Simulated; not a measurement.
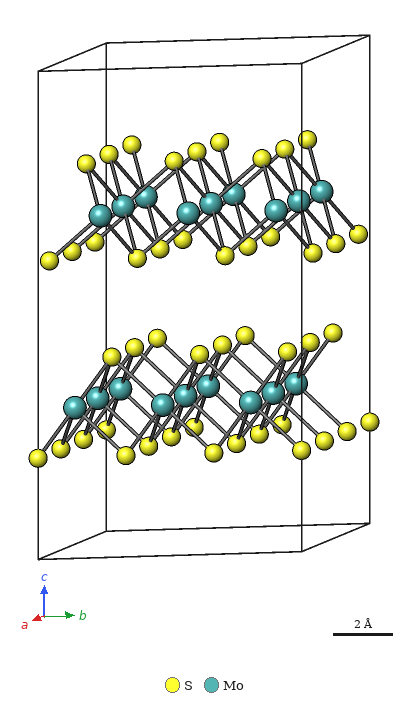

**Figure 1.** The input geometry (ball-and-stick view of the 3 × 3 repeat of the cell, with the vacuum cut short, seen slightly off an axis). Near neighbours in the crystal (not all of them lie inside the picture): S has 3 Mo at 2.42 Å; Mo has 6 S at 2.42 Å.

**Run report: MoS$_{2}$, single-point calculation**

System: MoS$_{2}$ (slab, 6 atoms in the cell).
Method: DFT PBE+D3(BJ), scalar-relativistic, plane waves, PAW, PAW set soft_1, no spin polarisation.

The structure derives from an entry of the Crystallography Open Database.

Input file
```yaml
crystal:
  lattice:
    - [3.1346592678, 0.0, 0.0]
    - [-1.5673296339, 2.7146945582, 0.0]
    - [0.0, 0.0, 23.9375766341]
  atoms:
    - { symbol: S, position: [0.0, 0.0, 0.1879889543] }
    - { symbol: Mo, position: [0.6666666667, 0.3333333333, 0.2552219154] }
    - { symbol: S, position: [0.3333333333, 0.6666666667, 0.3224548765] }
    - { symbol: S, position: [0.5, 1.0, 0.4661619882] }
    - { symbol: Mo, position: [-0.1666666667, 0.6666666667, 0.5333949493] }
    - { symbol: S, position: [0.1666666667, 0.3333333333, 0.6006279104] }
basis:
  ecutwfc: 420
kpoints:
  mp_grid: { grid: [12, 12, 1] }
hamiltonian:
  xc: pbe
  pseudopotentials: { kind: paw, paw: { folder: soft_1 } }
  dispersion: d3bj
scf:
  occupations: { method: gaussian, width: 0.1 }
output:
  forces: true
  eigenvalues: true
efield:
  axis: 3
  dipole_correction: true
  ramp_width: 0.04
```

Launch command:
```bash
dft run input.yaml --threads 1 --pin off --max-ram 3072MiB --backend cpu --events-out ev --progress --plain --runs-dir out
```

Output
```
Engine: dft, x86_64-unknown-linux-gnu
Pseudopotentials: kind: paw
Pseudopotential: S, paw, valence charge 6, recommended cutoff 420 eV (normal), [file]
Pseudopotential: Mo, paw, valence charge 14, recommended cutoff 420 eV (normal), [file]
Functional definition: PBE
  parameter kappa = 0.804
  parameter beta = 0.06672455060314922
  exchange = pbe_x(kappa = kappa, mu = beta*pi^2/3)
  correlation = pbe_c(beta = beta)
Crystal: 6 atoms, lattice volume = 203.700 Å³
Basis set: ecut = 420 eV, 3957 PW (Γ), exchange–correlation on 48×48×324 points (8 copies of the dense FFT grid, shifted against one another)
Bands: 32, of which v1, the nominal top of the filled ones, is band 26 counted from 1 (25 counted from 0)
Symmetry: 2 space group operations
Space group: Cm (ITA 8), of the structure as read, at distance tolerance 5.9e-5 Å
k-points: 43 of 144 (time reversal used)
Non-local potential: S, projectors of the file, l = 0: 2, l = 1: 2, l = 2: 1
Non-local potential: Mo, projectors of the file, l = 0: 3, l = 1: 2, l = 2: 2, l = 3: 1
PAW form: soft (Blöchl's): semilocal exchange-correlation on the pseudo side does not see the compensation charge
PAW one-centre angular grid: S, 110 points (default); XC on 64 Gauss nodes
PAW one-centre angular grid: Mo, 590 points (default); XC on 64 Gauss nodes
Initial density: superposition of atomic densities (neutral atoms: chi_scale 0, normalization atom)
Initial wavefunctions: pseudopotential atomic-orbital guess
Functional: x = pbe(κ = 0.804, μ = 0.2195149727645171), c = pbe(β = 0.06672455060314922)
SCF iter   1: F=—  HF=-13529.211320 eV  |F-HF|=—  |Δ(HF+E_count)|=         —  Δρ=6.59e-2  dr2=1.50e1  ethr=3.10e-3  p=0.000 e·Å  D=4.11e-7 V/Å  ΔV_dip=-0.00 eV  dr2_dipole=1.75e-5  V_vac-E_F(+/−)=5.44/5.44 eV  ⟨swp⟩=10.0  Hψ=8362  notcnv=0
efield: sawtooth ramp at fractional position 0.8743 (placed from the atoms, in the widest stretch of the axis that holds none; the zero of the levels goes with the place), width 0.0400; the density the first Hamiltonian is built on has a dipole p = 0.000 e·Å; the dipole correction subtracts the counter field D = 4.11e-7 V/Å, which shifts the + side's vacuum level by -0.00 eV against the − side's; the planar-averaged density in the ramp window peaks in size at 9.1e-7 e/Å³
preconditioner: auto → LDOS  [metal: Δε(μ)=0.047 eV  Ē_g=8.291 eV  σ=0.100 eV  W_gap=0.25  n_scr=16 (ndim 8)  ℏωp=15.6 eV  f_vac=0.444  D(μ)=3.44/eV (n_scr^D=12)  β→1.0]
SCF iter   2: F=—  HF=-13526.831337 eV  |F-HF|=—  |Δ(HF+E_count)|=    2.38e0  Δρ=3.71e-2  dr2=2.81e0  ethr=3.10e-3  p=-0.001 e·Å  D=-5.86e-4 V/Å  ΔV_dip=0.01 eV  dr2_dipole=2.22e-6  V_vac-E_F(+/−)=4.71/4.70 eV  ⟨swp⟩=3.7  Hψ=3975  notcnv=0  defer=49
SCF iter   3: F=—  HF=-13526.210693 eV  |F-HF|=—  |Δ(HF+E_count)|=   6.21e-1  Δρ=9.49e-3  dr2=2.39e-1  ethr=3.10e-3  p=-0.000 e·Å  D=-3.35e-4 V/Å  ΔV_dip=0.01 eV  dr2_dipole=9.93e-5  V_vac-E_F(+/−)=5.23/5.22 eV  ⟨swp⟩=3.2  Hψ=3404  notcnv=0  defer=41
SCF iter   4: F=—  HF=-13526.145467 eV  |F-HF|=—  |Δ(HF+E_count)|=   6.52e-2  Δρ=1.49e-3  dr2=4.77e-3  ethr=4.60e-4  p=-0.000 e·Å  D=-1.70e-4 V/Å  ΔV_dip=0.00 eV  dr2_dipole=3.86e-5  V_vac-E_F(+/−)=5.12/5.11 eV  ⟨swp⟩=2.6  Hψ=2861  notcnv=0  defer=41
SCF iter   5: F=—  HF=-13526.146023 eV  |F-HF|=—  |Δ(HF+E_count)|=   5.57e-4  Δρ=2.50e-4  dr2=1.10e-4  ethr=9.16e-6  p=0.000 e·Å  D=7.87e-5 V/Å  ΔV_dip=-0.00 eV  dr2_dipole=2.79e-6  V_vac-E_F(+/−)=5.10/5.10 eV  ⟨swp⟩=2.1  Hψ=2281  notcnv=0  defer=41
SCF iter   6: F=—  HF=-13526.146097 eV  |F-HF|=—  |Δ(HF+E_count)|=   7.38e-5  Δρ=6.15e-5  dr2=5.77e-6  ethr=2.12e-7  p=0.000 e·Å  D=2.72e-5 V/Å  ΔV_dip=-0.00 eV  dr2_dipole=7.64e-9  V_vac-E_F(+/−)=5.10/5.10 eV  ⟨swp⟩=3.0  Hψ=2900  notcnv=0  defer=41
SCF iter   7: F=—  HF=-13526.146031 eV  |F-HF|=—  |Δ(HF+E_count)|=   6.58e-5  Δρ=1.48e-5  dr2=5.28e-7  ethr=1.11e-8  p=0.000 e·Å  D=6.90e-5 V/Å  ΔV_dip=-0.00 eV  dr2_dipole=4.34e-10  V_vac-E_F(+/−)=5.10/5.10 eV  ⟨swp⟩=2.8  Hψ=2832  notcnv=0  defer=41
SCF iter   8: F=-13526.146032 eV  HF=-13526.146031 eV  |F-HF|=1.13e-8  |Δ(HF+E_count)|=   1.18e-7  Δρ=4.55e-6  dr2=5.55e-8  ethr=1.92e-10  p=0.000 e·Å  D=5.36e-5 V/Å  ΔV_dip=-0.00 eV  dr2_dipole=5.88e-10  V_vac-E_F(+/−)=5.10/5.10 eV  ⟨swp⟩=12.2  Hψ=8023  notcnv=0
SCF 1 converged in 8 iterations: F = -13526.146032 eV  dr2 = 5.55e-8
  greatest PAW one-centre occupation: 0.999 electrons in one spin orbital (limit 2), on the Mo atom at site 1 (counted from 0), in its partial waves of l = 0
```

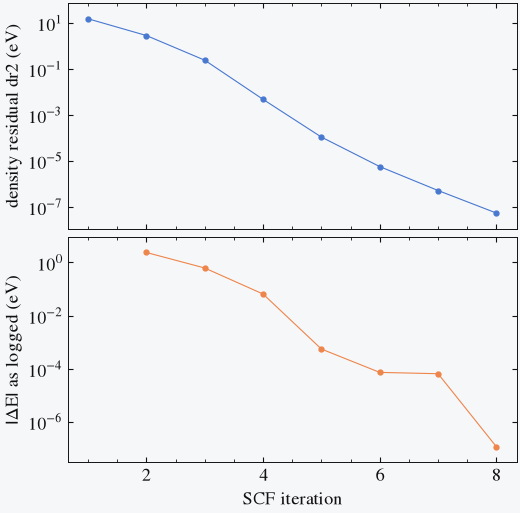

**Figure 2.** Convergence of the self-consistent field: density residual dr2 and size of the energy change against the SCF iteration. The residual falls at every step.

```
SCF converged after 8 iterations
Free energy (F): -13526.146032 eV
Harris-Foulkes:  -13526.146031 eV  (|F-HF|=1.13e-8)
Internal energy: -13526.128660 eV  (E = F + TS)
E sigma→0 (E₀):  -13526.137346 eV
Entropy (-TS):   -0.017372 eV (-2.895 meV/atom)
Fermi energy:    3.423890 eV
Dipole field:    D = 0.000021 V/Å  (p = 0.000024 e·Å, saw-weighted, corrected)
Work function:   Φ+ = 5.0974 eV   Φ− = 5.0979 eV
Levels:          The Fermi level and band energies are counted from a zero that moves with the ramp; work functions are not
--- Per-component energies (eV) ---
  E_band       = -709.428279
  E_kinetic    = 1267.461922
  E_local      = -31503.479503  (includes V_loc(G=0)·N_el)
  E_nonlocal   = 434.361067
  E_hartree    = 15109.756192
  E_xc         = -707.872501
  E_vxc        = -770.097558  (∫ρ·V_xc dr)
  E_paw        = -8857.327839  (= ΣΔE_a)
  E_vpaw       = -357.185781  (= ΣTr[D̂ρ^β])
  E_aug_tail   = 0.000090  (compensation charges beyond the density's cutoff)
  E_efield     = 0.000000  (sawtooth field / dipole correction)
  E_vefield    = 0.000000  (∫n·V_field dr)
  E_ewald      = 10733.134015
  E_disp       = -2.162102  (pairwise vdW)
  E_smearing   = -0.017372  (= −TS)
  E_closure    = -0.000000  (closes the sum)
  Σ components = -13526.146032   (vs F -13526.146032, Δ=0.00e0)
--- Forces (eV/Å), atoms counted from 1 ---
  atom   1  S      0.00000000    -0.00095575     0.02321071
  atom   2  Mo     0.00000000    -0.00788322     0.04234187
  atom   3  S      0.00000000    -0.02599918     0.03309872
  atom   4  S      0.00000000     0.02251787    -0.03456140
  atom   5  Mo     0.00000000     0.01497833    -0.04071157
  atom   6  S      0.00000000    -0.00265928    -0.02352154
  max |Σ_I F_I| component: 1.43e-4 eV/Å
--- Band table (eV; the first three rows and the last of 43) ---
  k-point 0: bands = ["-58.3350", "-58.3343", "-32.4157", "-32.4155", "-32.2654", "-32.2647", "-32.2644", "-32.2636", "-11.5725", "-11.5070", "-10.4732", "-10.3728", "-3.2202", "-2.9191", "-0.2651", "-0.2648", "-0.2631", "-0.2622", "-0.0468", "0.6592", "2.1149", "2.5880", "2.5882", "2.5887", "2.5898", "2.6031", "3.3843", "3.3909", "3.3981", "3.4044", "6.6510", "6.6616"]
  k-point 1: bands = ["-58.3320", "-58.3313", "-32.4099", "-32.4098", "-32.2946", "-32.2935", "-32.2713", "-32.2703", "-11.4589", "-11.3935", "-10.4297", "-10.3325", "-3.0742", "-2.7724", "-0.8827", "-0.7077", "-0.2007", "-0.1969", "0.4656", "0.9665", "1.8670", "1.9452", "2.2109", "2.2192", "2.2410", "2.5667", "3.5173", "3.6099", "3.7298", "3.7484", "6.2893", "6.3334"]
  k-point 2: bands = ["-58.3237", "-58.3230", "-32.3944", "-32.3943", "-32.3735", "-32.3724", "-32.2894", "-32.2884", "-11.1344", "-11.0693", "-10.3054", "-10.2176", "-2.6759", "-2.3761", "-1.5145", "-1.3301", "-0.0790", "-0.0725", "0.4312", "0.5119", "1.0234", "1.3657", "1.7495", "1.7624", "2.1448", "2.3937", "3.6481", "3.8459", "4.1193", "4.1444", "5.7787", "5.9383"]
  k-point 42: bands = ["-58.2897", "-58.2890", "-32.6077", "-32.6067", "-32.4467", "-32.4456", "-32.3294", "-32.3293", "-9.6394", "-9.5856", "-9.4830", "-9.4333", "-2.6123", "-2.5699", "-2.1857", "-2.1123", "-1.1104", "-0.9306", "-0.8360", "-0.8093", "-0.6584", "-0.4190", "0.2850", "0.3852", "3.3149", "3.4226", "3.4675", "3.5967", "5.2270", "5.2789", "5.5552", "5.7519"]
```

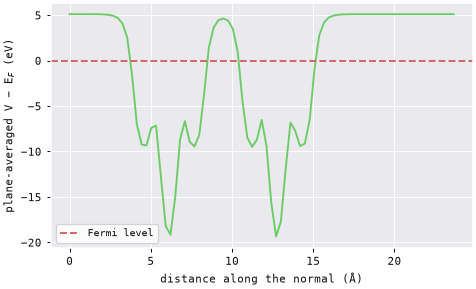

**Figure 3.** Plane average of the electrostatic potential energy of an electron across the cell, from the Fermi level. The vacuum level lies 5.10 eV above the Fermi level.

Summary

| quantity | value |
| --- | --- |
| outcome | converged |
| electrons treated | 52 |
| free energy | −13526.1460 eV |
| work function, top face | 5.10 eV |
| work function, bottom face | 5.10 eV |
| Fermi energy | 3.424 eV |
| gap on the k-point mesh | none (metallic) |
| work function (upper face) | 5.10 eV |
| largest force (length of the vector) | 0.043 eV/Å |
| hardware | 1 thread of Intel Xeon @ 2.50GHz (Skylake/Cascade Lake), 32 GiB of memory available, shared host |
| wall time | 21 s |
| peak memory | 0.56 GiB |
